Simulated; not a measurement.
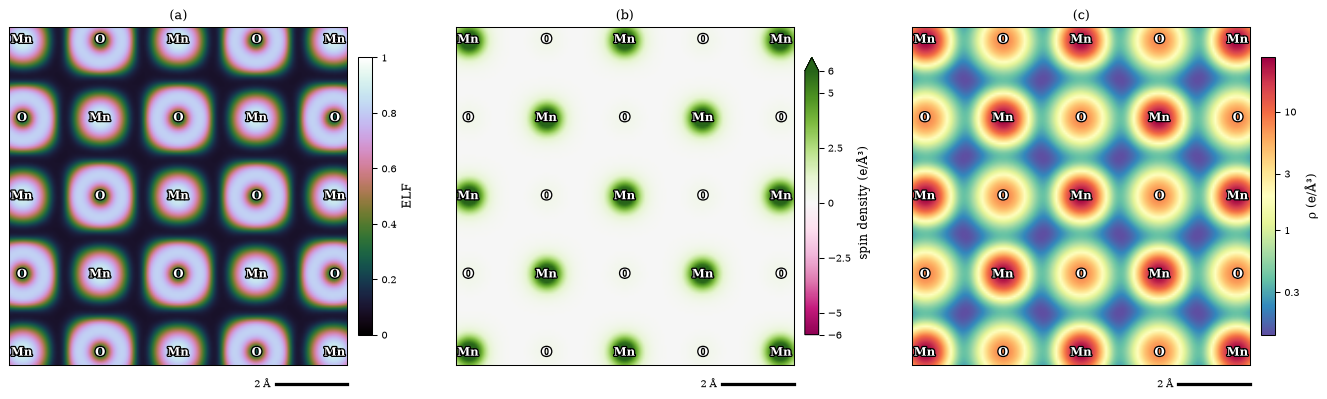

MnO. (a) electron localisation function; (b) spin density (up minus down); (c) valence charge density (pseudo) on the (010) plane of the conventional cell.

Space group Fm-3m; a structure from a database of computed crystals, not necessarily the ambient phase; computed pressure about 6 GPa in this cell; spin-polarised.

All numbers below come from Kohn-Sham DFT of a periodic cell, rPW86-PBE with rVV10, built-in PAW.

Core electrons are frozen (PAW), and the valence fields are smoothed inside the atomic spheres.

What does the map show?

The plane passes through Mn and O nuclei.
Mn–O (2.18 Å): the density is about 0.39 e/Å³ at the midpoint; the ELF peaks at about 0.80 in the valence shell of O, 0.6 Å from its nucleus, and is about 0.15 at the midpoint (no localised pair shows between them).
Between the atoms the lowest density in this plane is 0.13 e/Å³.
The features right at Mn lie inside the PAW spheres, where the map follows smoothed inner orbitals and isn't to be read closely.
The spin density sits on Mn: +3.8 μB (×4) in one cell of 8 atoms, with smaller moments on O (up to +0.21 μB): parallel moments, as they must be, since the calculation's own cell holds one magnetic site. The cell of the calculation (2 atoms) carries 4.4 μB of net spin moment.

Does the calculation make it a metal, or give it a gap?

It is gapless in this calculation (a metal or semimetal); semilocal functionals without U, or without the true magnetic order, often close the gap of such compounds.

Timing: the run behind this (2 atoms in its input) needed 2.3 s of wall time on 2 threads of AMD EPYC 7B13 (Zen 3), with a peak memory of 0.39 GiB. Command: `dft run input.yaml --threads 2 --pin off --max-ram 5120MiB --backend cpu --events-out ev --progress --plain --runs-dir out`. The host was shared with other jobs. The program was a development build.
